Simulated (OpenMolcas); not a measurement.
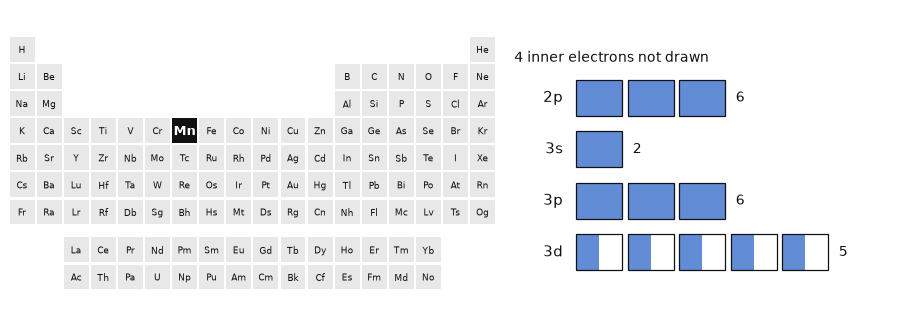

Left, the place of manganese in the periodic table; right, the outer shells of the leading configuration of the lowest level: a box for each of the 2l + 1 orbitals, shaded by the share of the shell that is filled, with the electron count at the right.

Mn²⁺: multiconfigurational calculation (part 1 of 2)

Mn²⁺, among 6 point charges of −1.5 e at 2.11 Å, trigonal prism (D3h), axial distortion 0.96, whose field is part of the energies. Computed at this level: state-averaged CASSCF, active space 5 electrons in the shell 3d, basis ANO-RCC-VDZP, DKH2 scalar Hamiltonian, spin-orbit coupling by RASSI with atomic mean-field integrals (OpenMolcas).

### Input file
```
&GATEWAY
Coord
1

Mn 0.0 0.0 0.0
Basis=ANO-RCC-VDZP
Group=NoSym
NoMove
AngMom=0.0 0.0 0.0
AMFI
XField
6 Angstrom 0
1.546568 0.000000 1.435350 -1.500000
-0.773284 1.339367 1.435350 -1.500000
-0.773284 -1.339367 1.435350 -1.500000
1.546568 0.000000 -1.435350 -1.500000
-0.773284 1.339367 -1.435350 -1.500000
-0.773284 -1.339367 -1.435350 -1.500000
&SEWARD
&RASSCF
FileOrb=start.orb
Symmetry=1
Spin=6
nActEl=5 0 0
Inactive=9
Ras2=5
CIRoot=1 1 1
SDav=1
CIMx=300
Iter=120 100
PrWF=0.3
OrbListing=Nothing
MaxOrb=0
>>> COPY $Project.JobIph JOB001
&RASSCF
FileOrb=start.orb
Symmetry=1
Spin=4
nActEl=5 0 0
Inactive=9
Ras2=5
CIRoot=24 24 1
SDav=24
CIMx=300
Iter=120 100
PrWF=0.3
OrbListing=Nothing
MaxOrb=0
>>> COPY $Project.JobIph JOB002
&RASSCF
FileOrb=start.orb
Symmetry=1
Spin=2
nActEl=5 0 0
Inactive=9
Ras2=5
CIRoot=75 75 1
SDav=75
CIMx=300
Iter=120 100
PrWF=0.3
OrbListing=Nothing
MaxOrb=0
>>> COPY $Project.JobIph JOB003
&RASSI
NrOfJobIphs=3 1 24 75
1
1 2 3 4 5 6 7 8 9 10 11 12 13 14 15 16 17 18 19 20 21 22 23 24
1 2 3 4 5 6 7 8 9 10 11 12 13 14 15 16 17 18 19 20 21 22 23 24 25 26 27
28 29 30 31 32 33 34 35 36 37 38 39 40 41 42 43 44 45 46 47 48 49 50 51
52 53 54 55 56 57 58 59 60 61 62 63 64 65 66 67 68 69 70 71 72 73 74 75
IphNames
JOB001
JOB002
JOB003
EJob
SpinOrbit
DIPRint=1.0
SOCoupling=1000.0
Subsets=2
Property=9
'ANGMOM' 1 'ANGMOM' 2 'ANGMOM' 3 'MLTPL  1' 1 'MLTPL  1' 2 'MLTPL  1' 3
'AMFI' 1 'AMFI' 2 'AMFI' 3
SOProperty=3
'ANGMOM' 1 'ANGMOM' 2 'ANGMOM' 3
```

The file start.orb holds starting orbitals from an earlier step. A driver script formed the levels outside the program, from RASSI's spin-orbit matrix and the active-space energies, averaged over the components of each term or state.

Hardware: 1 thread of Arm Neoverse V2, 24 GiB of memory available, shared host.

Launched with:
```bash
OMP_NUM_THREADS=1 MOLCAS_MEM=1689 MOLCAS_PROJECT=a pymolcas a.inp > a.log  # once for each step of the input, in one work folder
```

### Output (extracts)
```
--- SEWARD ---
Basis set label: MN.ANO-RCC...5S4P2D1F.

      Electronic valence basis set:
      ------------------
      Associated Effective Charge  25.000000 au
      Associated Actual Charge     25.000000 au
      Nuclear Model: Point charge

      Shell  nPrim  nBasis  Cartesian Spherical Contaminant
         s      21       5        X
         p      15       4        X
         d      10       2                 X
         f       6       1                 X
                  Relativistic Douglas-Kroll-Hess integrals:
                    - DKH order of Hamiltonian: 2
                    - DKH order of Properties : 0
                  Atomic mean-field integrals
--- RASSCF ---
Wave function specifications:
      -----------------------------

      Number of closed shell electrons          18
      Number of electrons in active shells       5
      Max number of holes in RAS1 space          0
      Max nr of electrons in RAS3 space          0
      Number of inactive orbitals                9
      Number of active orbitals                  5
      Number of secondary orbitals              20
      Spin quantum number                      2.5
      State symmetry                             1
Orbital specifications:
      -----------------------

      Symmetry species                           1
                                                 a
      Frozen orbitals                            0
      Inactive orbitals                          9
      Active orbitals                            5
      RAS1 orbitals                              0
      RAS2 orbitals                              5
      RAS3 orbitals                              0
      Secondary orbitals                        20
      Deleted orbitals                           0
      Number of basis functions                 34
      Number of CSFs                             1
      Number of root(s) required                 1
      Iter CI   SX   CI       RASSCF       Energy    max ROT     max BLB   max BLB  Level Ln srch  Step   QN
          iter iter root      energy       change     param      element    value   shift minimum  type update
 Nr of preliminary CI iterations:   1
      Total energies have been shifted. Add                -1000.00 au
        1   1    8    1  -161.09530573    0.00E+00   7.15E-02   13  26 1  1.12E-01*  0.27   0.00    SX    NO
        2   1    8    1  -161.11763948   -2.23E-02*  2.90E-02    8  21 1  1.02E-01*  0.39   0.00    SX    NO
        3   1    8    1  -161.12257434   -4.93E-03* -1.56E-02    9  22 1 -4.11E-02*  0.32   0.00    SX    NO
        4   1    8    1  -161.12370678   -1.13E-03*  8.45E-03    8  21 1  2.33E-02*  0.36   0.00    SX    NO
        5   1    8    1  -161.12402547   -3.19E-04*  2.57E-03    9  22 1 -1.24E-02*  0.34   0.68    QN   YES
        6   1    7    1  -161.12413633   -1.11E-04* -2.02E-03   12  15 1  1.05E-03*  0.34   1.09    QN   YES
        7   1    6    1  -161.12414275   -6.42E-06* -1.22E-03   12  15 1  4.83E-04*  0.34   1.60    LS   YES
        8   1    6    1  -161.12414381   -1.06E-06* -3.78E-04    8  21 1  6.12E-04*  0.34   1.00    QN   YES
        9   1    5    1  -161.12414420   -3.92E-07* -9.64E-05   12  25 1 -7.28E-05   0.34   1.18    QN   YES
       10   1    4    1  -161.12414422   -1.73E-08* -2.36E-05   10  23 1  1.26E-05   0.34   1.17    QN   YES
       11   1    4    1  -161.12414422   -1.43E-09  -7.68E-06    9  22 1 -6.62E-06   0.34   1.28    QN   YES
      Convergence after 11 iterations
       12   1    4    1  -161.12414422   -1.20E-10  -7.68E-06   13  26 1  7.03E-07   0.34   1.28    QN   YES
      Natural orbitals and occupation numbers for root  1
      sym 1:   1.000000   1.000000   1.000000   1.000000   1.000000
::    RASSCF root number  1 Total energy:  -1161.12414422
--- RASSCF ---
Wave function specifications:
      -----------------------------

      Number of closed shell electrons          18
      Number of electrons in active shells       5
      Max number of holes in RAS1 space          0
      Max nr of electrons in RAS3 space          0
      Number of inactive orbitals                9
      Number of active orbitals                  5
      Number of secondary orbitals              20
      Spin quantum number                      1.5
      State symmetry                             1
Orbital specifications:
      -----------------------

      Symmetry species                           1
                                                 a
      Frozen orbitals                            0
      Inactive orbitals                          9
      Active orbitals                            5
      RAS1 orbitals                              0
      RAS2 orbitals                              5
      RAS3 orbitals                              0
      Secondary orbitals                        20
      Deleted orbitals                           0
      Number of basis functions                 34
      Number of CSFs                            24
      Number of root(s) required                24
      Iter CI   SX   CI       RASSCF       Energy    max ROT     max BLB   max BLB  Level Ln srch  Step   QN
          iter iter root      energy       change     param      element    value   shift minimum  type update
 Nr of preliminary CI iterations:   1
      Total energies have been shifted. Add                -1000.00 au
        1   1    7    0  -160.94010087    0.00E+00   1.59E-02   13  26 1 -2.43E-02*  0.34   0.00    SX    NO
        2   1    8    0  -160.94147574   -1.37E-03*  4.69E-03    7  21 1 -2.60E-02*  0.31   0.00    SX    NO
        3   1    7    0  -160.94169637   -2.21E-04* -3.75E-03    8  20 1  8.06E-03*  0.32   0.00    SX    NO
        4   1    7    0  -160.94175339   -5.70E-05*  1.78E-03    9  22 1 -6.25E-03*  0.31   0.00    SX    NO
        5   1    7    0  -160.94177019   -1.68E-05* -7.01E-04    7  21 1  3.06E-03*  0.32   0.65    QN   YES
        6   1    6    0  -160.94177782   -7.63E-06*  3.12E-04   12  15 1  1.62E-04*  0.32   1.02    QN   YES
        7   1    5    0  -160.94177793   -1.12E-07*  2.91E-04   12  15 1  8.35E-05   0.32   1.93    LS   YES
        8   1    5    0  -160.94177797   -3.40E-08*  3.72E-05   11  24 1  4.60E-05   0.32   1.00    QN   YES
        9   1    4    0  -160.94177797   -6.67E-09  -1.46E-05    7  18 1 -8.78E-06   0.32   1.21    QN   YES
      Convergence after  9 iterations
       10   1    4    0  -160.94177797   -4.43E-10  -1.46E-05    7  21 1  4.02E-06   0.32   1.21    QN   YES
      Natural orbitals and occupation numbers for root  1
      sym 1:   1.165532   0.357570   1.648904   0.834468   0.993526
      Natural orbitals and occupation numbers for root  2
      sym 1:   0.357571   0.834466   1.648902   1.165534   0.993526
      Natural orbitals and occupation numbers for root  3
      sym 1:   1.245600   0.754400   1.000000   0.754398   1.245602
::    RASSCF root number  1 Total energy:  -1160.98680803
::    RASSCF root number  2 Total energy:  -1160.98680803
::    RASSCF root number  3 Total energy:  -1160.98657151
::    RASSCF root number  4 Total energy:  -1160.98642772
::    RASSCF root number  5 Total energy:  -1160.98181787
::    RASSCF root number  6 Total energy:  -1160.98181787
::    RASSCF root number  7 Total energy:  -1160.98144462
::    RASSCF root number  8 Total energy:  -1160.98144462
::    RASSCF root number  9 Total energy:  -1160.98019372
::    RASSCF root number 10 Total energy:  -1160.96195917
::    RASSCF root number 11 Total energy:  -1160.96195917
::    RASSCF root number 12 Total energy:  -1160.95909471
::    RASSCF root number 13 Total energy:  -1160.94772824
::    RASSCF root number 14 Total energy:  -1160.94772824
::    RASSCF root number 15 Total energy:  -1160.94657583
::    RASSCF root number 16 Total energy:  -1160.93978564
::    RASSCF root number 17 Total energy:  -1160.93978563
::    RASSCF root number 18 Total energy:  -1160.88269651
::    RASSCF root number 19 Total energy:  -1160.88269651
::    RASSCF root number 20 Total energy:  -1160.87970160
::    RASSCF root number 21 Total energy:  -1160.87492806
::    RASSCF root number 22 Total energy:  -1160.87492806
::    RASSCF root number 23 Total energy:  -1160.87490803
::    RASSCF root number 24 Total energy:  -1160.87486194
--- RASSCF ---
Wave function specifications:
      -----------------------------

      Number of closed shell electrons          18
      Number of electrons in active shells       5
      Max number of holes in RAS1 space          0
      Max nr of electrons in RAS3 space          0
      Number of inactive orbitals                9
      Number of active orbitals                  5
      Number of secondary orbitals              20
      Spin quantum number                      0.5
      State symmetry                             1
Orbital specifications:
      -----------------------

      Symmetry species                           1
                                                 a
      Frozen orbitals                            0
      Inactive orbitals                          9
      Active orbitals                            5
      RAS1 orbitals                              0
      RAS2 orbitals                              5
      RAS3 orbitals                              0
      Secondary orbitals                        20
      Deleted orbitals                           0
      Number of basis functions                 34
      Number of CSFs                            75
      Number of root(s) required                75
      Iter CI   SX   CI       RASSCF       Energy    max ROT     max BLB   max BLB  Level Ln srch  Step   QN
          iter iter root      energy       change     param      element    value   shift minimum  type update
 Nr of preliminary CI iterations:   1
      Total energies have been shifted. Add                -1000.00 au
        1   1    7    0  -160.83336127    0.00E+00   8.87E-03   14  27 1 -1.25E-02*  0.31   0.00    SX    NO
        2   1    8    0  -160.83384214   -4.81E-04*  3.20E-03    8  20 1 -1.59E-02*  0.29   0.00    SX    NO
        3   1    7    0  -160.83392540   -8.33E-05* -2.32E-03    9  22 1  5.44E-03*  0.30   0.00    SX    NO
        4   1    7    0  -160.83394905   -2.37E-05*  1.28E-03    9  22 1 -4.19E-03*  0.30   0.00    SX    NO
        5   1    7    0  -160.83395671   -7.66E-06* -4.72E-04    8  20 1  2.19E-03*  0.30   0.64    QN   YES
        6   1    5    0  -160.83396062   -3.92E-06*  2.02E-04   12  15 1  9.96E-05   0.30   1.02    QN   YES
        7   1    5    0  -160.83396068   -5.83E-08*  2.06E-04   12  15 1  5.24E-05   0.30   2.02    LS   YES
        8   1    5    0  -160.83396070   -2.00E-08* -2.27E-05    9  22 1 -3.53E-05   0.30   1.00    QN   YES
        9   1    4    0  -160.83396071   -3.32E-09  -1.12E-05    7  18 1 -5.33E-06   0.30   1.20    QN   YES
      Convergence after  9 iterations
       10   1    4    0  -160.83396071   -2.30E-10  -1.12E-05    8  20 1  2.85E-06   0.30   1.20    QN   YES
      Natural orbitals and occupation numbers for root  1
      sym 1:   1.547259   0.434461   1.603930   0.433339   0.981010
      Natural orbitals and occupation numbers for root  2
      sym 1:   0.981011   0.433339   1.603937   0.434461   1.547252
      Natural orbitals and occupation numbers for root  3
      sym 1:   1.288985   0.681565   1.173942   0.681565   1.173943
::    RASSCF root number  1 Total energy:  -1160.92820986
::    RASSCF root number  2 Total energy:  -1160.92820985
::    RASSCF root number  3 Total energy:  -1160.92606594
::    RASSCF root number  4 Total energy:  -1160.92587352
::    RASSCF root number  5 Total energy:  -1160.92390358
::    RASSCF root number  6 Total energy:  -1160.92390358
::    RASSCF root number  7 Total energy:  -1160.92187550
::    RASSCF root number  8 Total energy:  -1160.92113341
::    RASSCF root number  9 Total energy:  -1160.92113341
::    RASSCF root number 10 Total energy:  -1160.92101294
::    RASSCF root number 11 Total energy:  -1160.92101294
::    RASSCF root number 12 Total energy:  -1160.91838734
::    RASSCF root number 13 Total energy:  -1160.91838706
::    RASSCF root number 14 Total energy:  -1160.90149666
::    RASSCF root number 15 Total energy:  -1160.90149666
::    RASSCF root number 16 Total energy:  -1160.89964121
::    RASSCF root number 17 Total energy:  -1160.89964121
::    RASSCF root number 18 Total energy:  -1160.89759988
::    RASSCF root number 19 Total energy:  -1160.89742521
::    RASSCF root number 20 Total energy:  -1160.89199874
::    RASSCF root number 21 Total energy:  -1160.89066850
::    RASSCF root number 22 Total energy:  -1160.89066849
::    RASSCF root number 23 Total energy:  -1160.88976800
::    RASSCF root number 24 Total energy:  -1160.88333906
::    RASSCF root number 25 Total energy:  -1160.88333906
::    RASSCF root number 26 Total energy:  -1160.87987709
::    RASSCF root number 27 Total energy:  -1160.87987709
::    RASSCF root number 28 Total energy:  -1160.87868570
::    RASSCF root number 29 Total energy:  -1160.87868570
::    RASSCF root number 30 Total energy:  -1160.87700413
```

(Continued in part 2.) Outcome of the run: converged.

Timing: the OpenMolcas run behind this took 22 s on one thread of Arm Neoverse V2. The machine was shared with other jobs, which can slow a run.
